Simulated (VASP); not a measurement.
**NbC (Niobocarbide): structure and properties in VASP**

Aim: relax NbC (Niobocarbide), then compute properties on the relaxed cell. The steps: full relaxation (PBE + D3(BJ)), second relaxation, density, ELF and potential (PBE + D3(BJ)), band structure (PBE + D3(BJ)), total and projected DOS (PBE + D3(BJ)), vibrations at Γ (PBE + D3(BJ)), volume scan with PBE + D3(BJ) and fit for PBE + D3(BJ). The start is a cell from a database of measured crystal structures.

Program: VASP 6.6.1. Level of theory: PBE with D3(BJ); plane waves and PAW (Nb_sv, C). Results are calculated unless marked as measured.

**1. The structure**

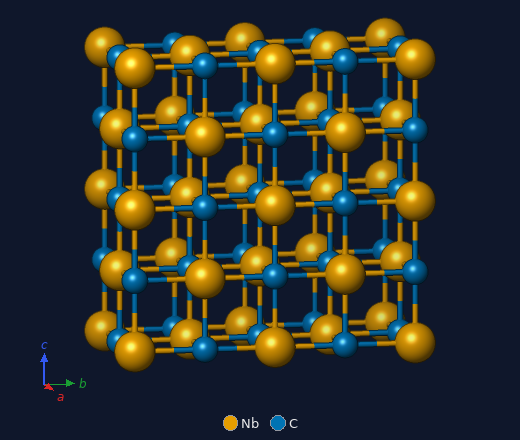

The cell as given, slightly off an axis (niobium orange, carbon blue). 1×2×2 cells are drawn. This picture shows the conventional cell, with its axes. Some periodic images of atoms are drawn too.

Structure file:

```cif
data_structure
_symmetry_space_group_name_H-M 'P 1'
_symmetry_Int_Tables_number 1
_cell_length_a 3.1601
_cell_length_b 3.1601
_cell_length_c 3.1601
_cell_angle_alpha 60.000
_cell_angle_beta 60.000
_cell_angle_gamma 60.000
_cell_volume 22.32
loop_
_atom_site_label
_atom_site_type_symbol
_atom_site_fract_x
_atom_site_fract_y
_atom_site_fract_z
_atom_site_occupancy
Nb1 Nb 0.00000 0.00000 0.00000 1
C2 C 0.50000 0.50000 0.50000 1
```

**2. Full relaxation (PBE + D3(BJ))**

The start need not lie at this functional's minimum. ISIF = 3 frees volume, shape and positions, and EDIFFG sets the threshold on forces and stress at which the search stops. PBE, the usual starting point, adds the gradient of the density. A dispersion term adds the long-range attraction that semilocal functionals lack. D3 with Becke-Johnson damping keeps a finite attraction at short range.

The input, INCAR:

```
SYSTEM = NbC
PREC = Accurate
ENCUT = 520
EDIFF = 1E-06
NELM = 100
ISMEAR = 0
SIGMA = 0.05
LREAL = .FALSE.
ALGO = Normal
GGA = PE
IVDW = 12
NBANDS = 14
LASPH = .TRUE.
LORBIT = 11
LWAVE = .FALSE.
LCHARG = .FALSE.
KPAR = 2
IBRION = 2
NSW = 60
ISIF = 3
EDIFFG = -0.01
```

The input, POSCAR:

```
NbC
1.0
    0.0000000000      2.2345500000      2.2345500000
    2.2345500000      0.0000000000      2.2345500000
    2.2345500000      2.2345500000      0.0000000000
Nb C
1 1
Direct
    0.0000000000      0.0000000000      0.0000000000
    0.5000000000      0.5000000000      0.5000000000
```

The input, KPOINTS:

```
Automatic mesh
0
Gamma
7 7 7
0 0 0
```

PAW data sets: Nb_sv and C (PBE family, release 64).

Launch:

```console
> mpirun -np 2 vasp_std
```

Log:

```text
[banner, memory and clock lines left out]
running    2 mpi-ranks, on    1 nodes
 distrk:  each k-point on    1 cores,    2 groups
 distr:  one band on    1 cores,    1 groups

 POSCAR found type information on POSCAR NbC
 POSCAR found :  2 types and       2 ions
 LDA part: xc-table for (Slater+PW92), standard interpolation
 POSCAR, INCAR and KPOINTS ok, starting setup
 FFT: planning ... GRIDC
 FFT: planning ... GRID_SOFT
 FFT: planning ... GRID
 WAVECAR not read
 entering main loop
       N       E                     dE             d eps       ncg     rms          rms(c)
DAV:   1     0.148334550492E+03    0.14833E+03   -0.91110E+03   560   0.121E+03
DAV:   2    -0.167746750569E+02   -0.16511E+03   -0.15567E+03   668   0.429E+02
DAV:   3    -0.239257486469E+02   -0.71511E+01   -0.70146E+01   820   0.779E+01
DAV:   4    -0.242914652306E+02   -0.36572E+00   -0.36542E+00   762   0.164E+01
DAV:   5    -0.243004476398E+02   -0.89824E-02   -0.89811E-02   850   0.219E+00    0.130E+01
DAV:   6    -0.206395049734E+02    0.36609E+01   -0.97880E+00   842   0.328E+01    0.352E+00
DAV:   7    -0.205468857868E+02    0.92619E-01   -0.53128E-01   730   0.802E+00    0.240E+00
DAV:   8    -0.205506156044E+02   -0.37298E-02   -0.17508E-01   880   0.435E+00    0.155E+00
DAV:   9    -0.205395509487E+02    0.11065E-01   -0.37329E-02   776   0.198E+00    0.323E-01
DAV:  10    -0.205400668857E+02   -0.51594E-03   -0.14705E-03   722   0.459E-01    0.373E-02
DAV:  11    -0.205400363518E+02    0.30534E-04   -0.11456E-04   750   0.938E-02    0.147E-02
DAV:  12    -0.205400350107E+02    0.13411E-05   -0.61105E-06   734   0.267E-02    0.192E-03
DAV:  13    -0.205400348962E+02    0.11450E-06   -0.19476E-07   424   0.650E-03
   1 F= -.21519140E+02 E0= -.21518125E+02  d E =-.215191E+02
 curvature:   0.00 expect dE= 0.000E+00 dE for cont linesearch  0.000E+00
 trial: gam= 0.00000 g(F)=  0.249E-63 g(S)=  0.286E-01 ort = 0.000E+00 (trialstep = 0.100E+01)
 search vector abs. value=  0.286E-01
 bond charge predicted
       N       E                     dE             d eps       ncg     rms          rms(c)
DAV:   1    -0.207314253189E+02   -0.19139E+00   -0.83610E+00   632   0.411E+01    0.437E+00
DAV:   2    -0.205102401196E+02    0.22119E+00   -0.65132E-01   740   0.114E+01    0.151E+00
DAV:   3    -0.204667914032E+02    0.43449E-01   -0.15600E-01   856   0.343E+00    0.453E-01
DAV:   4    -0.204701714665E+02   -0.33801E-02   -0.18733E-02  1020   0.116E+00    0.446E-01
DAV:   5    -0.204743094149E+02   -0.41379E-02   -0.35789E-03   978   0.419E-01    0.139E-01
DAV:   6    -0.204752031520E+02   -0.89374E-03   -0.28652E-03  1030   0.417E-01    0.413E-02
DAV:   7    -0.204751822394E+02    0.20913E-04   -0.75630E-05   754   0.852E-02    0.500E-03
DAV:   8    -0.204751829082E+02   -0.66873E-06   -0.92061E-06   898   0.189E-02
   2 F= -.21502069E+02 E0= -.21501057E+02  d E =0.170702E-01
 trial-energy change:    0.017070  1 .order    0.017713   -0.028608    0.064034
 step:   0.3178(harm=  0.3088)  dis= 0.00000  next Energy=   -21.523706 (dE=-0.457E-02)
 bond charge predicted
       N       E                     dE             d eps       ncg     rms          rms(c)
DAV:   1    -0.206463425596E+02   -0.17116E+00   -0.38559E+00   626   0.280E+01    0.282E+00
DAV:   2    -0.205480439418E+02    0.98299E-01   -0.35268E-01   756   0.822E+00    0.106E+00
DAV:   3    -0.205269521835E+02    0.21092E-01   -0.59770E-02   844   0.208E+00    0.266E-01
DAV:   4    -0.205275697564E+02   -0.61757E-03   -0.14466E-02   974   0.105E+00    0.294E-01
DAV:   5    -0.205287380284E+02   -0.11683E-02   -0.64951E-04   714   0.214E-01    0.171E-01
DAV:   6    -0.205298043206E+02   -0.10663E-02   -0.30011E-03  1010   0.363E-01    0.412E-02
DAV:   7    -0.205297942953E+02    0.10025E-04   -0.55846E-05   634   0.757E-02    0.124E-02
DAV:   8    -0.205297926194E+02    0.16759E-05   -0.73254E-06   898   0.212E-02    0.284E-03
DAV:   9    -0.205297927537E+02   -0.13432E-06   -0.90752E-08   346   0.294E-03
   3 F= -.21523750E+02 E0= -.21522737E+02  d E =-.461059E-02
 curvature:  -0.15 expect dE=-0.327E-06 dE for cont linesearch -0.327E-06
 trial: gam=-0.00853 g(F)=  0.150E-62 g(S)=  0.212E-05 ort = 0.246E-03 (trialstep = 0.864E+00)
 search vector abs. value=  0.256E-09
 reached required accuracy - stopping structural energy minimisation
```

Elapsed: 14 s, on 2 MPI ranks of Intel Xeon Platinum 8488C (Sapphire Rapids), shared host; peak memory 0.28 GiB.

Lines that name or quote the potential files are left out of all logs, and their timing lines are given in words.

Parts of OUTCAR (step 2):

```text
ion  position               nearest neighbor table
   1  0.000  0.000  0.000-   2 2.23   2 2.23   2 2.23   2 2.23   2 2.23   2 2.23
   2  0.500  0.500  0.500-   1 2.23   1 2.23   1 2.23   1 2.23   1 2.23   1 2.23

  LATTYP: Found a face centered cubic cell.
 ALAT       =     4.4691000000

 Subroutine GETGRP returns: Found 48 space group operations
 (whereof 48 operations were pure point group operations)

The static configuration has the point symmetry O_h .

 Found     20 irreducible k-points:

   k-points           NKPTS =     20   k-points in BZ     NKDIM =     20   number of bands    NBANDS=     14

   dimension x,y,z NGX =    24 NGY =   24 NGZ =   24
   dimension x,y,z NGXF=    48 NGYF=   48 NGZF=   48

   ENCUT  =  520.0 eV  38.22 Ry    6.18 a.u.   5.88  5.88  5.88*2*pi/ulx,y,z

   NELECT =      17.0000    total number of electrons

 k-points in reciprocal lattice and weights: Automatic mesh
   0.00000000  0.00000000  0.00000000       0.003
   0.14285714  0.00000000  0.00000000       0.023
   0.28571429  0.00000000  0.00000000       0.023
   0.42857143  0.00000000  0.00000000       0.023
   0.14285714  0.14285714  0.00000000       0.017
   0.28571429  0.14285714  0.00000000       0.070
   0.42857143  0.14285714  0.00000000       0.070
  -0.42857143  0.14285714  0.00000000       0.070
  -0.28571429  0.14285714  0.00000000       0.070
[...]
-0.42857143  0.42857143  0.14285714       0.070
  -0.28571429  0.42857143  0.14285714       0.070

 Edisp (eV)   -1.02689

 average (electrostatic) potential at core
       1 -76.6678       2 -42.0854

 E-fermi :  12.9107

 k-point     1 :       0.0000    0.0000    0.0000
  band No.  band energies     occupation
    ...
      7      11.4517      2.00000
      8      11.4517      2.00000
      9      12.5836      2.00000
     10      12.5836      2.00000
     11      12.5836      2.00000
     12      13.1512      0.00000
     13      13.1512      0.00000
     14      20.6020      0.00000

 k-point     2 :       0.1429    0.0000    0.0000
  band No.  band energies     occupation
    ...
      6       9.8165      2.00000
      7      10.2435      2.00000
      8      10.2435      2.00000
      9      12.1512      2.00000
     10      12.1512      2.00000
     11      13.3313      0.00000
     12      15.8181      0.00000
     13      15.8181      0.00000
     14      21.4280      0.00000

 k-point     3 :       0.2857    0.0000    0.0000
  band No.  band energies     occupation
    ...
      4     -18.7103      2.00000
      5       1.1104      2.00000
      6       7.5155      2.00000
      7       8.5809      2.00000
      8       8.5809      2.00000
      9      13.3831      0.00000
     10      13.3831      0.00000
     11      14.2551      0.00000
     12      18.9728      0.00000
     13      18.9728      0.00000
    ...

 Edisp (eV)   -0.99396

  Total      -0.00541    -0.00541    -0.00541     0.00000     0.00000    -0.00000
  in kB      -0.39390    -0.39390    -0.39390     0.00000     0.00000    -0.00000
  external pressure =       -0.39 kB  Pullay stress =        0.00 kB

  energy-cutoff  :      520.00
  volume of cell :       21.99
      direct lattice vectors                 reciprocal lattice vectors
     0.000000000  2.223778748  2.223778748    -0.224842512  0.224842512  0.224842512
     2.223778748  0.000000000  2.223778748     0.224842512 -0.224842512  0.224842512
     2.223778748  2.223778748  0.000000000     0.224842512  0.224842512 -0.224842512

 POSITION                                       TOTAL-FORCE (eV/Angst)
 -----------------------------------------------------------------------------------
      0.00000      0.00000      0.00000        -0.000000     -0.000000     -0.000000
      2.22378      2.22378      2.22378         0.000000      0.000000      0.000000
 -----------------------------------------------------------------------------------
    total drift:                                0.000000     -0.000000     -0.000000

  FREE ENERGIE OF THE ION-ELECTRON SYSTEM (eV)
  ---------------------------------------------------
  free  energy   TOTEN  =       -21.5237501730 eV

  energy  without entropy=      -21.5217233353  energy(sigma->0) =      -21.52273675

 reached required accuracy - stopping structural energy minimisation

 total charge
# of ion       s       p       d       tot
------------------------------------------
    1        2.169   6.091   2.399  10.659
    2        0.881   1.551   0.000   2.432
--------------------------------------------------
tot          3.050   7.642   2.399  13.091

[... 3 further parts left out ...]
```

CONTCAR:

```
NbC
   1.00000000000000
     0.0000000000000000    2.2237787477964970    2.2237787477964970
     2.2237787477964970    0.0000000000000000    2.2237787477964970
     2.2237787477964970    2.2237787477964970    0.0000000000000000
  Nb              C
     1     1
Direct
     0.0000000000000000    0.0000000000000000    0.0000000000000000
     0.5000000000000000    0.5000000000000000    0.5000000000000000
```

This run has no spin polarisation. Its electron count is odd, so without a moment it is a metal by construction. The k-mesh is coarse for a metal. Dispersion corrections of this kind ignore metallic screening and tend to overbind metals. The run keeps the 48 symmetry operations of its start, so it cannot find a distortion of lower symmetry.

The steps of the relaxation:

```
step  energy less that of the first step (eV)  largest force (eV/Å)  pressure (GPa)  volume (Å³)
   1                                   0.0000                0.0000           -4.51        22.32
   2                                   0.0171                0.0000           10.58        21.32
   3                                  -0.0046                0.0000           -0.04        21.99
```

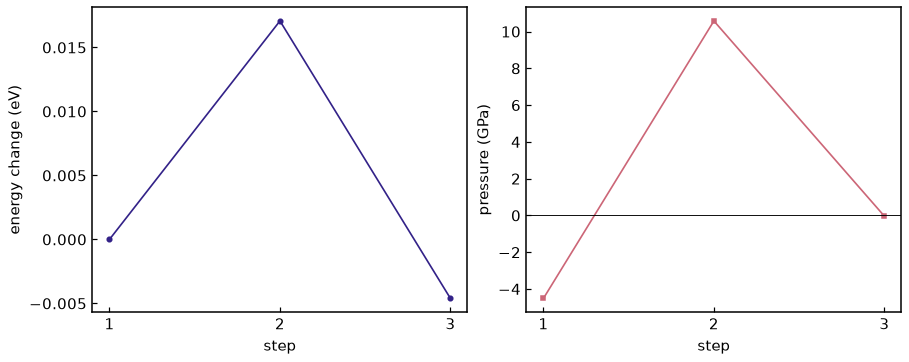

Energy and pressure along the relaxation.

```
conventional cell, symmetrised  before  after  change
                         a (Å)   4.469  4.448  -0.5 %
                         b (Å)   4.469  4.448  -0.5 %
                         c (Å)   4.469  4.448  -0.5 %
              volume (Å³/atom)   11.16  11.00  -1.4 %
```

Final coordinates:

```
Nb C
1.0
     0.00000    2.22378    2.22378
     2.22378    0.00000    2.22378
     2.22378    2.22378    0.00000
Nb C
1 1
Cartesian
  0.0000 0.0000 0.0000
  2.2238 2.2238 2.2238
```

Numbers from this step:

```yaml
electrons: 17
bands: 14
irreducible_k_points: 20
symmetry_operations: 48
free_energy_toten: -21.52 eV
energy_at_zero_smearing: -21.52 eV
fermi_energy: 12.91 eV
pressure: -0.03939 GPa
metallic: yes
scf_cycles_over_all_ionic_steps: 30
```

It ends with forces that vanish by symmetry and a pressure of -0.04 GPa. The volume lies -1.4 % from that of the database's start, which holds the thermal and zero-point expansion of its experiment.

**3. Second relaxation**

A relaxation keeps the plane waves of the cell it began with, so it is repeated from the new cell, on a basis made for it.

INCAR is that of step 2.

The input, POSCAR:

```
NbC
1.0
    0.0000000000      2.2237787478      2.2237787478
    2.2237787478      0.0000000000      2.2237787478
    2.2237787478      2.2237787478      0.0000000000
Nb C
1 1
Direct
    0.0000000000      0.0000000000      0.0000000000
    0.5000000000      0.5000000000      0.5000000000
```

KPOINTS is that of step 2.

Launch:

```console
> mpirun -np 2 vasp_std
```

Log:

```text
[... set-up lines as in an earlier step ...]
 entering main loop
       N       E                     dE             d eps       ncg     rms          rms(c)
DAV:   1     0.140893710624E+03    0.14089E+03   -0.90979E+03   560   0.123E+03
DAV:   2    -0.170858747051E+02   -0.15798E+03   -0.15067E+03   668   0.423E+02
DAV:   3    -0.239795915307E+02   -0.68937E+01   -0.67537E+01   854   0.766E+01
DAV:   4    -0.242723962584E+02   -0.29280E+00   -0.29240E+00   732   0.139E+01
DAV:   5    -0.242792602889E+02   -0.68640E-02   -0.68617E-02   884   0.195E+00    0.132E+01
DAV:   6    -0.206170085769E+02    0.36623E+01   -0.96538E+00   842   0.329E+01    0.354E+00
DAV:   7    -0.205351317362E+02    0.81877E-01   -0.50271E-01   700   0.785E+00    0.244E+00
DAV:   8    -0.205390524097E+02   -0.39207E-02   -0.16474E-01   896   0.418E+00    0.151E+00
DAV:   9    -0.205290579799E+02    0.99944E-02   -0.32896E-02   736   0.184E+00    0.315E-01
DAV:  10    -0.205295769097E+02   -0.51893E-03   -0.14310E-03   724   0.452E-01    0.369E-02
DAV:  11    -0.205295482608E+02    0.28649E-04   -0.10598E-04   730   0.934E-02    0.119E-02
DAV:  12    -0.205295470384E+02    0.12224E-05   -0.58607E-06   798   0.279E-02    0.286E-03
DAV:  13    -0.205295469063E+02    0.13210E-06   -0.11598E-07   430   0.519E-03
   1 F= -.21523504E+02 E0= -.21522491E+02  d E =-.215235E+02
 curvature:   0.00 expect dE= 0.000E+00 dE for cont linesearch  0.000E+00
 trial: gam= 0.00000 g(F)=  0.126E-59 g(S)=  0.346E-05 ort = 0.000E+00 (trialstep = 0.100E+01)
 search vector abs. value=  0.346E-05
 reached required accuracy - stopping structural energy minimisation
```

It took 5.6 s on 2 MPI ranks; peak memory 0.27 GiB.

From OUTCAR (step 3):

```text
  LATTYP: Found a face centered cubic cell.
 ALAT       =     4.4475574956

The static configuration has the point symmetry O_h .

 Found     20 irreducible k-points:

   ENCUT  =  520.0 eV  38.22 Ry    6.18 a.u.   5.85  5.85  5.85*2*pi/ulx,y,z

   NELECT =      17.0000    total number of electrons

 E-fermi :  12.9108

 k-point     1 :       0.0000    0.0000    0.0000
  band No.  band energies     occupation
    ...
      7      11.4519      2.00000
      8      11.4519      2.00000
      9      12.5837      2.00000
     10      12.5837      2.00000
     11      12.5837      2.00000
     12      13.1514      0.00000
     13      13.1514      0.00000
     14      20.6019      0.00000

 k-point     2 :       0.1429    0.0000    0.0000
  band No.  band energies     occupation
    ...
      6       9.8166      2.00000
      7      10.2437      2.00000
      8      10.2437      2.00000
      9      12.1514      2.00000
     10      12.1514      2.00000
     11      13.3315      0.00000
     12      15.8184      0.00000
     13      15.8184      0.00000
     14      21.4281      0.00000

 Edisp (eV)   -0.99396

  Total      -0.00692    -0.00692    -0.00692    -0.00000     0.00000    -0.00000
  in kB      -0.50391    -0.50391    -0.50391    -0.00000     0.00000    -0.00000
  external pressure =       -0.50 kB  Pullay stress =        0.00 kB

 POSITION                                       TOTAL-FORCE (eV/Angst)
 -----------------------------------------------------------------------------------
      0.00000      0.00000      0.00000         0.000000      0.000000      0.000000
      2.22378      2.22378      2.22378        -0.000000     -0.000000     -0.000000
 -----------------------------------------------------------------------------------
    total drift:                                0.000000     -0.000000     -0.000000

  FREE ENERGIE OF THE ION-ELECTRON SYSTEM (eV)
  ---------------------------------------------------
  free  energy   TOTEN  =       -21.5235043256 eV

  energy  without entropy=      -21.5214776240  energy(sigma->0) =      -21.52249097

 total charge
# of ion       s       p       d       tot
------------------------------------------
    1        2.169   6.091   2.399  10.659
    2        0.881   1.551   0.000   2.432
--------------------------------------------------
tot          3.050   7.642   2.399  13.092

[... 6 parts as in an earlier step ...]

[... 6 further parts left out ...]
```

CONTCAR:

```
NbC
   1.00000000000000
     0.0000000000000000    2.2237787478000000    2.2237787478000000
     2.2237787478000000    0.0000000000000000    2.2237787478000000
     2.2237787478000000    2.2237787478000000    0.0000000000000000
  Nb              C
     1     1
Direct
     0.0000000000000000    0.0000000000000000    0.0000000000000000
     0.5000000000000000    0.5000000000000000    0.5000000000000000
```

Little changed from the start: no atom moved by 0.005 Å and no cell edge by 0.1 %.

Numbers from this step:

| Quantity | Value |
| --- | --- |
| pressure | -0.05039 GPa |
| SCF cycles over all ionic steps | 13 |

It ends with forces that vanish by symmetry and a pressure of -0.05 GPa. The volume moved by under 0.01 %: the run met its threshold at the first step.

[end of part 1 of 4]

[Lines on the potential files, build, host, timing and source positions are cut from VASP's logs without a mark.]

[Logs are printed without paths, hosts, clocks, repeated set-up lines and the standing remarks that a program may print on its own settings, such as how far it seeks lower states.]

[Hosts, paths, dates, database ids (printed as entryN), source tags and the programs' standing remarks are cut or masked in the printed files.]

[A measured line is paired with the nearest computed mode of its activity, which favours agreement.]

[In band tables of VASP the shares of atoms and orbitals are scaled to a sum of 1 inside the atoms' spheres.]
